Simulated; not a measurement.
# Cs₂LiYCl₆: what Al Kα photoemission sees of the valence band

Cs₂LiYCl₆ (space group Fm3̄m, No. 225), with a = 10.486 Å. An LDA calculation by the program (a plane-wave cutoff of 420 eV and 4 × 4 × 4 k-points); the density of states was taken on 6 × 6 × 6 k-points. Each shell's density of states is weighted with its atomic cross section and broadened (Gaussian of 0.2 eV, Lorentzian of 0.2 eV).

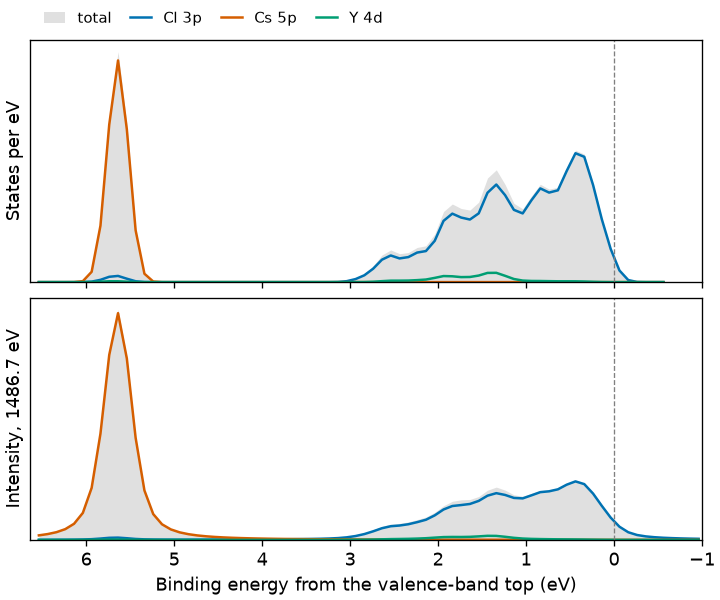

Of the filled states in the plot 70 % are Cl 3p, but they give 48 % of the intensity that these states yield at 1486.7 eV, since their cross section per electron is small. In the plot the spectrum peaks at 0.4 eV (Cl 3p, 98 %), 1.3 eV (Cl 3p, 90 %) and 5.6 eV (Cs 5p, 98 %). Other strong lines lie outside the plot: Cl 3s at 12.5 eV and Y 4p at 20.5 eV. Deeper filled states (mostly Cs 5s, near 18.8 eV) aren't shown.

The levels are Kohn–Sham ones, so measured peaks can lie elsewhere, and satellites and background are missing. Spin–orbit coupling is left out; it splits the Cs 5p level in two, over 1 eV apart.

Run time: 23 s on 4 threads of Intel Xeon Platinum 8259CL at 2.50GHz (Skylake/Cascade Lake), shared host (SCF, states at listed k-points, bands and DOS, LDA, Cs2LiYCl6, 10 atoms, k-mesh 4×4×4, cutoff 420 eV, dense mesh 6×6×6).
